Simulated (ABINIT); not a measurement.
# The band structure of PbSe

Clausthalite (PbSe) in the cubic space group Fm3̄m; a = 6.121 Å. The bands below were computed with PBE in ABINIT (a plane-wave cutoff of 1306 eV). Dots are the computed points. Zero is the top of the valence band.

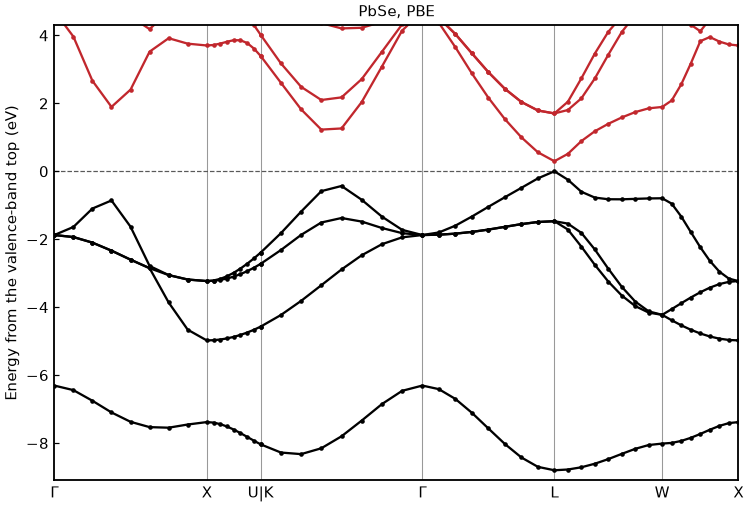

Both band edges lie at L on this path. The smallest gap on the path, 0.30 eV, is a vertical one to within 0.01 eV. The top valence bands (3 of them) reach down to −5.0 eV. A gap of 1.3 eV parts them from the next set. No spin–orbit coupling is included, which for Pb changes the bands noticeably.

| point | highest filled (eV) | lowest empty (eV) | difference (eV) |
| --- | --- | --- | --- |
| Γ | −1.88 | 4.71 | 6.59 |
| X | −3.23 | 3.70 | 6.94 |
| U | −2.39 | 3.40 | 5.79 |
| K | −2.39 | 3.40 | 5.79 |
| L | 0.00 | 0.30 | 0.30 |
| W | −0.79 | 1.89 | 2.69 |

Some of these levels lie outside the frame of the plot.

Wall times in the study that this comes from, which may hold more runs than are used here (ABINIT, PBE, PbSe, 2 atoms, cutoff 48 Ha), all on 4 MPI ranks of Intel Xeon 6975P-C (Granite Rapids), shared host:

| run | k-mesh | wall time |
| --- | --- | --- |
| SCF | 6×6×6 | 26 s |
| bands | – | 41 s |

Each time is that of one step. Some steps read the files of earlier runs, which need not all be listed here.
